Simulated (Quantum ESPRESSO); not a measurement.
# Magnetic state of TmP from several starts

Does TmP prefer parallel or opposed moments, or none?

Main program and level: Quantum ESPRESSO 7.5; PBE with U = 6 eV on Tm f (atomic projectors); plane waves with SSSP 1.3 efficiency PBE potentials, no spin-orbit coupling.

### 1. The starting structure

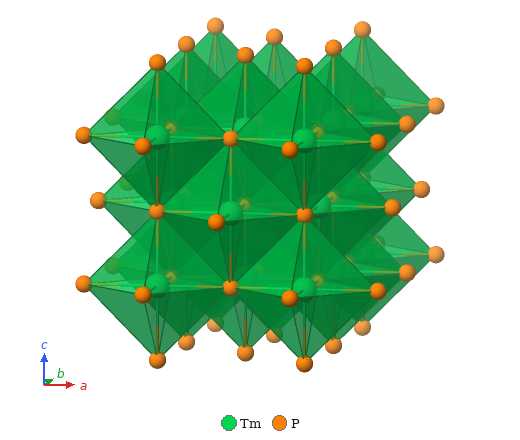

The starting structure, seen slightly off an axis (thulium green, phosphorus orange). 1×2×1 cells are drawn. This picture shows the conventional cell, with its axes. Some periodic images of atoms are drawn too.

The cell comes from Materials Project 2023-11-01, a database of computed structures, and need not be the stable phase.

### 2. Run 1, typed as ferro +

The signs are those of the starting moments on the seeded atoms, the atoms that are given a moment.

pw.in

```
&CONTROL
  calculation = 'scf'
  prefix = 'pwscf'
  outdir = './tmp'
  pseudo_dir = './pseudo'
  disk_io = 'nowf'
/
&SYSTEM
  ibrav = 0
  nat = 2
  ntyp = 2
  ecutwfc = 50
  ecutrho = 400
  nbnd = 22
  occupations = 'smearing'
  smearing = 'fd'
  degauss = 0.00999582
  nspin = 2
  starting_magnetization(1) = 0.087
  starting_magnetization(2) = 0
/
&ELECTRONS
  conv_thr = 4d-09
  electron_maxstep = 150
  mixing_beta = 0.3
/
ATOMIC_SPECIES
Tm    168.9342 Tm.paw.z_23.atompaw.wentzcovitch.v1.2.upf
P      30.9738 P.pbe-n-rrkjus_psl.1.0.0.UPF
CELL_PARAMETERS angstrom
   0.0000000000    2.7878352202    2.7878352202
   2.7878352202    0.0000000000    2.7878352202
   2.7878352202    2.7878352202    0.0000000000
ATOMIC_POSITIONS crystal
Tm      0.0000000000    0.0000000000    0.0000000000
P       0.5000000000    0.5000000000    0.5000000000
K_POINTS automatic
8 8 8 0 0 0
HUBBARD {atomic}
U Tm-4f 6.0000
```

Command:

```bash
OMP_NUM_THREADS=1 mpirun -n 2 pw.x -nk 2 -in pw.in > pw.out
```

Output:

```text
Program PWSCF v.7.5 starts

     file Tm.paw.z_23.atompaw.wentzcovitch.v1.2.upf: wavefunction(s)  6S 0P 5D 0D 4F 0F renormalized
     Message from routine setup:
     using ibrav=0 with symmetry is DISCOURAGED, use correct ibrav instead

     K-points division:     npool     =       2
     Subspace diagonalization in iterative solution of the eigenvalue problem:

     G-vector sticks info
     --------------------
     sticks:   dense  smooth     PW     G-vecs:    dense   smooth      PW
     Sum        1531     757    241                39597    13851    2421

     Using Slab Decomposition

     bravais-lattice index     =            0
     lattice parameter (alat)  =       7.4504  a.u.
     unit-cell volume          =     292.4340 (a.u.)^3
     number of atoms/cell      =            2
     number of atomic types    =            2
     number of electrons       =        28.00
     number of Kohn-Sham states=           22
     kinetic-energy cutoff     =      50.0000  Ry
     charge density cutoff     =     400.0000  Ry
     scf convergence threshold =      4.0E-09
     mixing beta               =       0.3000
     number of iterations used =            8  plain     mixing
     Exchange-correlation= PBE
                           (   1   4   3   4   0   0   0)
     Hubbard projectors: atomic
     Hubbard parameters of DFT+U (Dudarev formulation) in eV:
     U(Tm-4f) =  6.0000

     Internal variables: lda_plus_u =T, lda_plus_u_kind = 0

     Internal variables: orbital_resolved =F, hub_pot_fix =F, apply_U = F

     celldm(1)=   7.450424  celldm(2)=   0.000000  celldm(3)=   0.000000
     celldm(4)=   0.000000  celldm(5)=   0.000000  celldm(6)=   0.000000

     crystal axes: (cart. coord. in units of alat)
               a(1) = (   0.000000   0.707107   0.707107 )
               a(2) = (   0.707107   0.000000   0.707107 )
               a(3) = (   0.707107   0.707107   0.000000 )

     reciprocal axes: (cart. coord. in units 2 pi/alat)
               b(1) = ( -0.707107  0.707107  0.707107 )
               b(2) = (  0.707107 -0.707107  0.707107 )
               b(3) = (  0.707107  0.707107 -0.707107 )

     PseudoPot. # 1 for Tm read from file:
     Tm.paw.z_23.atompaw.wentzcovitch.v1.2.upf
     Pseudo is Projector augmented-wave + core cor, Zval = 23.0
     Generated using ATOMPAW code
     Shape of augmentation charge: BESSEL
     Using radial grid of 1116 points,  8 beta functions with:
                l(1) =   0
                l(2) =   0
                l(3) =   1
                l(4) =   1
                l(5) =   2
                l(6) =   2
                l(7) =   3
                l(8) =   3
     Q(r) pseudized with 0 coefficients

     PseudoPot. # 2 for P  read from file:
     P.pbe-n-rrkjus_psl.1.0.0.UPF
     Pseudo is Ultrasoft + core correction, Zval =  5.0
     Generated using "atomic" code by A. Dal Corso  v.5.1
     Using radial grid of 1147 points,  6 beta functions with:
                l(1) =   0
                l(2) =   0
                l(3) =   1
                l(4) =   1
                l(5) =   2
                l(6) =   2
     Q(r) pseudized with 0 coefficients

     atomic species   valence    mass     pseudopotential
     Tm               23.00   168.93420     Tm( 1.00)
     P                 5.00    30.97380     P ( 1.00)

     Starting magnetic structure
     atomic species   magnetization
     Tm              0.087
     P               0.000

     48 Sym. Ops., with inversion, found

   Cartesian axes

     site n.     atom                  positions (alat units)
         1        Tm     tau(   1) = (   0.0000000   0.0000000   0.0000000  )
         2        P      tau(   2) = (   0.7071068   0.7071068   0.7071068  )

     number of k points=    29  Fermi-Dirac smearing, width (Ry)=  0.0100
                       cart. coord. in units 2pi/alat
        k(    1) = (   0.0000000   0.0000000   0.0000000), wk =   0.0019531
        k(    2) = (   0.0883883   0.0883883  -0.0883883), wk =   0.0156250
        k(    3) = (   0.1767767   0.1767767  -0.1767767), wk =   0.0156250
        k(    4) = (   0.2651650   0.2651650  -0.2651650), wk =   0.0156250
        k(    5) = (  -0.3535534  -0.3535534   0.3535534), wk =   0.0078125
        [... 24 further k-points ...]

     Dense  grid:    39597 G-vectors     FFT dimensions: (  48,  48,  48)

     Smooth grid:    13851 G-vectors     FFT dimensions: (  36,  36,  36)

     Generating pointlists ...
     new r_m :   0.2917 (alat units)  2.1732 (a.u.) for type    1
     new r_m :   0.2917 (alat units)  2.1732 (a.u.) for type    2

     Initial potential from superposition of free atoms

     starting charge      27.9955, renormalised to      28.0000

     STARTING HUBBARD OCCUPATIONS:

     =================== HUBBARD OCCUPATIONS ===================
     ------------------------ ATOM    1 ------------------------
     Tr[ns(  1)] (up, down, total) =   7.00000  5.00000 12.00000
     Atomic magnetic moment for atom   1 =   2.00000
     [... lines left out ...]
     Number of occupied Hubbard levels =   12.0000

     Atomic wfc used for Hubbard projectors are NOT orthogonalized

     Starting wfcs are   36 randomized atomic wfcs
     Checking if some PAW data can be deallocated...

     Self-consistent Calculation

     iteration #  1     ecut=    50.00 Ry     beta= 0.30
     Davidson diagonalization with overlap
     ethr =  1.00E-02,  avg # of iterations =  6.6

     =================== HUBBARD OCCUPATIONS ===================
     ------------------------ ATOM    1 ------------------------
     Tr[ns(  1)] (up, down, total) =   7.00366  6.95255 13.95621
     Atomic magnetic moment for atom   1 =   0.05111
     [... lines left out ...]
     Number of occupied Hubbard levels =   13.9562

     total energy              =    -959.36342031 Ry
     estimated scf accuracy    <       1.61351823 Ry

     total magnetization       =     0.33 Bohr mag/cell
     absolute magnetization    =     0.33 Bohr mag/cell

     iteration #  2     ecut=    50.00 Ry     beta= 0.30
     Davidson diagonalization with overlap
     ethr =  5.76E-03,  avg # of iterations =  3.0

     total energy              =    -957.92201531 Ry
     estimated scf accuracy    <      22.40289662 Ry

     total magnetization       =     3.72 Bohr mag/cell
     absolute magnetization    =     3.83 Bohr mag/cell

     iteration #  3     ecut=    50.00 Ry     beta= 0.30
     Davidson diagonalization with overlap
     ethr =  5.76E-03,  avg # of iterations =  2.0

     total energy              =    -960.24032854 Ry
     estimated scf accuracy    <       0.30946683 Ry

     total magnetization       =     0.66 Bohr mag/cell
     absolute magnetization    =     0.66 Bohr mag/cell

     [... further iterations left out ...]

     iteration # 25     ecut=    50.00 Ry     beta= 0.30
     Davidson diagonalization with overlap
     ethr =  5.39E-10,  avg # of iterations =  1.0

     total energy              =    -960.33976803 Ry
     estimated scf accuracy    <       0.00000003 Ry

     total magnetization       =     1.48 Bohr mag/cell
     absolute magnetization    =     1.48 Bohr mag/cell

     iteration # 26     ecut=    50.00 Ry     beta= 0.30
     Davidson diagonalization with overlap
     ethr =  9.46E-11,  avg # of iterations =  1.0

     total energy              =    -960.33976803 Ry
     estimated scf accuracy    <          5.4E-09 Ry

     total magnetization       =     1.48 Bohr mag/cell
     absolute magnetization    =     1.48 Bohr mag/cell

     iteration # 27     ecut=    50.00 Ry     beta= 0.30
     Davidson diagonalization with overlap
     ethr =  1.92E-11,  avg # of iterations =  1.3

     total energy              =    -960.33976803 Ry
     estimated scf accuracy    <          5.9E-09 Ry

     total magnetization       =     1.48 Bohr mag/cell
     absolute magnetization    =     1.48 Bohr mag/cell

     iteration # 28     ecut=    50.00 Ry     beta= 0.30
     Davidson diagonalization with overlap
     ethr =  1.92E-11,  avg # of iterations =  1.0

     Magnetic moment per site  (integrated on atomic sphere of radius R)
     atom   1 (R=0.292)  charge= 20.6256  magn=  1.3771
     atom   2 (R=0.292)  charge=  3.9311  magn=  0.0658

     End of self-consistent calculation

     =================== HUBBARD OCCUPATIONS ===================
     ------------------------ ATOM    1 ------------------------
     Tr[ns(  1)] (up, down, total) =   6.97752  5.65281 12.63033
     Atomic magnetic moment for atom   1 =   1.32471
     [... lines left out ...]
     Number of occupied Hubbard levels =   12.6303

     [... lines left out ...]
     the Fermi energy is    11.4447 ev

!    total energy              =    -960.33976803 Ry
     estimated scf accuracy    <          5.3E-10 Ry
     smearing contrib. (-TS)   =      -0.03103823 Ry
     internal energy E=F+TS    =    -960.30872979 Ry

     The total energy is F=E-TS. E is the sum of the following terms:
     one-electron contribution =    -323.19509520 Ry
     hartree contribution      =     155.32046393 Ry
     xc contribution           =     -40.12570849 Ry
     ewald contribution        =    -264.85595562 Ry
     Hubbard energy            =       0.24476864 Ry
     one-center paw contrib.   =    -487.69720305 Ry

     total magnetization       =     1.48 Bohr mag/cell
     absolute magnetization    =     1.48 Bohr mag/cell

     convergence has been achieved in  28 iterations

=------------------------------------------------------------------------------=
   JOB DONE.
=------------------------------------------------------------------------------=
```

The job ended after 93 s (2 MPI ranks of Arm Neoverse V2, shared host; peak memory 0.55 GiB).

Spin moment in the atom's sphere by atom:

```
atom  spin moment in the atom's sphere (μB)
 Tm1                                   1.38
  P2                                   0.07
```

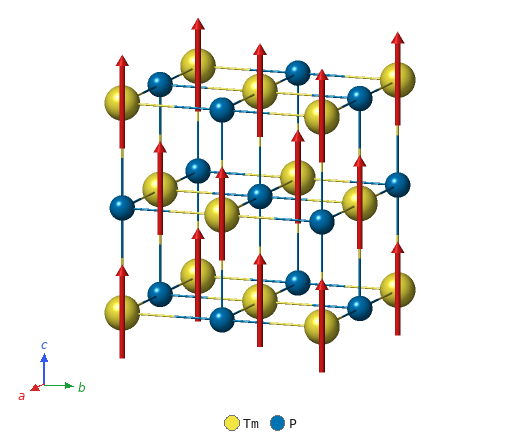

Spin moment in the atom's sphere as arrows, the longest 1.38 μB. Up and down stand for the sign. Arrows give size and sign along the axis of quantisation, drawn up and down the page. Some periodic images of atoms are drawn too.

Numbers from this step:

* smearing term TS: 0.4223 eV
* magnetization: 1.484 μB
* absolute magnetization: 1.484 μB
* final state: ferromagnetic

[end of part 1 of 2]

[Logs and program files are shortened in this print: banners, set-up blocks, solver, clock and traceback lines can be left out without a mark of their own.]

[Logs are printed without paths, hosts, clocks, repeated set-up lines and the standing remarks that a program may print on its own settings, such as how far it seeks lower states.]

[Hosts, paths, dates, database ids (printed as entryN), source tags and the programs' standing remarks are cut or masked in the printed files.]

[Where a cell is said to come from a database of computed structures, the database is the Materials Project.]
